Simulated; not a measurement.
# Bands by layer and vacuum level of the (111) face of CsCl-type RuSi (slab Ru8Si9), part 4 of 4

Wanted: the bands by layer, the work function or ionisation potential, and valence spectra of the (111) face of CsCl-type RuSi (slab Ru8Si9).

DFT, PBEsol, plane-wave PAW, default files, scalar-relativistic (the session's first sound run).

So far, work function, upper face (eV): step 3 (relaxing the atoms, PBEsol) 5.04; step 4 (layer-resolved bands, DOS and potential, PBEsol) 5.04; step 5 (with spin–orbit coupling, PBEsol spin-orbit) 5.04; step 6 (before relaxation, PBEsol) 5.15.

### 7. Constant-energy maps

Analysers record intensity over the zone at fixed energy, so the same weights are taken on a square grid of wave vectors.

File input.yaml:

```yaml
crystal:
  lattice:
    - [4.1240222094, 0.0, 0.0]
    - [2.0620111047, 3.5715079991, 0.0]
    - [0.0, 0.0, 26.4690001344]
  atoms:
    - { symbol: Si, position: [0.3333333333, 0.3333333333, 0.7508743553] }
    - { symbol: Ru, position: [0.6666666667, 0.6666666667, 0.7192866005] }
    - { symbol: Si, position: [0.0, 0.0, 0.6971132505] }
    - { symbol: Ru, position: [0.3333333333, 0.3333333333, 0.6573431724] }
    - { symbol: Si, position: [0.6666666667, 0.6666666667, 0.6281217723] }
    - { symbol: Ru, position: [0.0, 0.0, 0.595411142] }
    - { symbol: Si, position: [0.3333333333, 0.3333333333, 0.563607428] }
    - { symbol: Ru, position: [0.6666666667, 0.6666666667, 0.531803714] }
    - { symbol: Si, position: [0.0, 0.0, 0.5] }
    - { symbol: Ru, position: [0.3333333333, 0.3333333333, 0.468196286] }
    - { symbol: Si, position: [0.6666666667, 0.6666666667, 0.436392572] }
    - { symbol: Ru, position: [0.0, 0.0, 0.404588858] }
    - { symbol: Si, position: [0.3333333333, 0.3333333333, 0.3718782277] }
    - { symbol: Ru, position: [0.6666666667, 0.6666666667, 0.3426568276] }
    - { symbol: Si, position: [0.0, 0.0, 0.3028867495] }
    - { symbol: Ru, position: [0.3333333333, 0.3333333333, 0.2807133995] }
    - { symbol: Si, position: [0.6666666667, 0.6666666667, 0.2491256447] }
kpoints:
  mp_grid: { grid: [12, 12, 1] }
scf:
  occupations: { method: fermi_dirac, width: 0.05 }
  n_extra_bands: 14
hamiltonian:
  xc: pbesol
  pseudopotentials: { kind: paw }
output:
  forces: true
  write_potential: true
  volumetric_format: []
  eigenstates:
    kpoints:
      - [0.2839129, 0.0218068, 0.0]
      - [0.3734237, 0.0665622, 0.0]
      - [0.4629346, 0.1113177, 0.0]
      - [-0.4475545, 0.1560731, 0.0]
      - [-0.3580436, 0.2008286, 0.0]
      - [-0.2685327, 0.245584, 0.0]
      # [... 73 more points ...]
      - [-0.0895109, -0.0447554, 0.0]
      - [0.0, 0.0, 0.0]
    e_range: [-3.0, 1.5]
    unfold:
      supercell_matrix: [[1, 0, 0], [0, 1, 0], [0, 0, 1]]
      layers:
        axis: 3
        edges: [0.098005, 0.357267, 0.391857, 0.608143, 0.642732, 0.901993]
```

The run is started by

```bash
$ dft run input.yaml --threads 4 --pin off --max-ram 14336MiB --backend cpu --events-out ev --progress --plain --runs-dir out
```

Numbers of over 12 decimals in the logs are rounded to 6 here.

Log:

```text
[...]
Crystal: 17 atoms, lattice volume = 389.861 Å³
Basis set: ecut = 420 eV, 7541 PW (Γ), exchange–correlation on 60×60×360 points (8 copies of the dense FFT grid, shifted against one another)
Bands: 96, of which v1, the nominal top of the filled ones, is band 82 counted from 1 (81 counted from 0)
Symmetry: 12 space group operations
[...]
k-points: 19 of 144
[...]
SCF iter   1: F=—  HF=-52134.008284 eV  |F-HF|=—  |Δ(HF+E_count)|=         —  Δρ=8.08e-3  dr2=4.86e-1  ethr=1.77e-3  ⟨swp⟩=10.1  Hψ=10128  notcnv=0  defer=19
[...]
SCF iter   8: F=-52133.952220 eV  HF=-52133.952220 eV  |F-HF|=4.77e-8  |Δ(HF+E_count)|=   6.38e-7  Δρ=3.91e-6  dr2=6.95e-8  ethr=6.10e-11  ⟨swp⟩=23.1  Hψ=19081  notcnv=0
SCF 1 converged in 8 iterations: F = -52133.952220 eV  dr2 = 6.95e-8
[...]
SCF converged after 8 iterations
Free energy (F): -52133.952220 eV
[...]
Internal energy: -52133.920913 eV  (E = F + TS)
E sigma→0 (E₀):  -52133.936567 eV
Entropy (-TS):   -0.031307 eV (-1.842 meV/atom)
Fermi energy:    7.891011 eV
[...]
--- Forces (eV/Å), atoms counted from 1 ---
  atom   1  Si     0.00000000     0.00000000    -0.01158208
  atom   2  Ru     0.00000000     0.00000000     0.00444621
  atom   3  Si    -0.00000000     0.00000000     0.00122494
  atom   4  Ru    -0.00000000     0.00000000     0.00978654
  atom   5  Si     0.00000000    -0.00000000     0.00182408
  atom   6  Ru     0.00000000    -0.00000000    -0.29867991
  atom   7  Si     0.00000000    -0.00000000    -0.02082555
  atom   8  Ru     0.00000000    -0.00000000    -0.16009152
  atom   9  Si     0.00000000     0.00000000     0.00000000
  atom  10  Ru     0.00000000     0.00000000     0.16009152
  atom  11  Si    -0.00000000     0.00000000     0.02082555
  atom  12  Ru     0.00000000     0.00000000     0.29867991
  atom  13  Si    -0.00000000     0.00000000    -0.00182408
  atom  14  Ru     0.00000000    -0.00000000    -0.00978654
  atom  15  Si    -0.00000000    -0.00000000    -0.00122494
  atom  16  Ru     0.00000000    -0.00000000    -0.00444621
  atom  17  Si     0.00000000    -0.00000000     0.01158208
  max |Σ_I F_I| component: 3.59e-17 eV/Å
--- Band table (eV; the first three rows and the last of 19) ---
  k-point 0: bands = [... 78 lower, 7.6472, 7.7833, 8.5132, 8.5132, 8.6403, 9.4459, 9.7953, 10.5328, ... 10 higher]
  k-point 1: bands = [... 78 lower, 7.5995, 8.0243, 8.2129, 8.4689, 8.7936, 9.6073, 9.7960, 9.9901, ... 10 higher]
  k-point 2: bands = [... 78 lower, 7.4141, 7.9403, 8.3045, 8.3599, 8.7291, 9.0769, 9.1891, 9.3867, ... 10 higher]
  k-point 18: bands = [... 78 lower, 6.4117, 6.4299, 6.4299, 7.6049, 7.6049, 8.6939, 8.6939, 9.1439, ... 10 higher]
```

Elapsed: 77 s, on 4 threads of Arm Neoverse V1, shared host; peak memory 2 GiB; 5.1 min of CPU time.

This step gave:

```
free energy               : -52133.9522 eV
energy at zero smearing   : -52133.9366 eV
smearing term TS          : 0.03131 eV
Fermi energy              : 7.891 eV
work function, upper face : 5.043 eV
work function, lower face : 5.043 eV
```

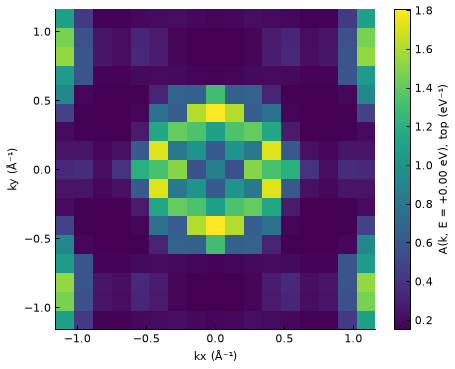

A(k, E = +0.00 eV), top over kx and ky. Zero: Fermi level; centre [0, 0, 0]; axes [1, 0, 0], [0, 1, 0].

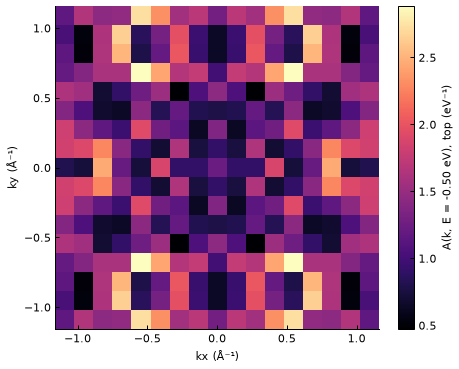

A(k, E = -0.50 eV), top over kx and ky. Zero: Fermi level; centre [0, 0, 0]; axes [1, 0, 0], [0, 1, 0].

Levels are drawn here with a half width of 0.1 eV, so heights of A(k,E) don't compare between steps with other widths.

In the map at +0.00 eV the intensity peaks 0.41 Å⁻¹ from the map's centre (the map runs past the first zone), and 31 % of the points pass 30 % of that peak; the grid step of 0.14 Å⁻¹ is coarse against sharp contours.

### 8. Outcome

| Item | Value |
| --- | --- |
| work function | 5.04 eV |
| Ru 4d centre of the filled part above −10 eV, from the plotted curve, middle | -3.38 eV |

In words: The Fermi level of the (111) face of CsCl-type RuSi (slab Ru8Si9) lies 5.04 eV below the vacuum. Only the strongest levels a point were stored, too few to count surface states. At 21.2 eV the valence spectrum has its highest listed peaks within 10.8 eV at 1.9 eV (Ru 4d) and 4.5 eV (Ru 4d). At 1486.7 eV the valence spectrum has its highest listed peaks within 13 eV at 1.9 eV (Ru 4d) and 4.5 eV (Ru 4d). The shell named is the one with most of the intensity, cross sections included, not always the one with most states there. In the main run, from 1486.7 eV towards hard X-rays the Si 3s share grows by 9 points, as its cross section falls more slowly with photon energy than those of the shells it gains on. With spin-orbit coupling on, the work function stays within 0.02 eV. With the starting positions, the work function moves from 5.04 to 5.15 eV. The structure comes from a computed Materials Project entry, not from a measurement. The slab's own atoms span 13.3 Å, so bulk bands appear as a few quantum-well levels, and states of the two faces can mix.

[Logs are printed without paths, hosts, clocks, repeated set-up lines and the standing remarks that a program may print on its own settings, such as how far it seeks lower states.]

[Hosts, paths, dates, database ids (printed as entryN), source tags and the programs' standing remarks are cut or masked in the printed files.]

[Maps of the electrostatic potential energy from the program leave out the sawtooth potential of an applied field or a dipole correction, so their vacuum need not be flat; work functions include it.]
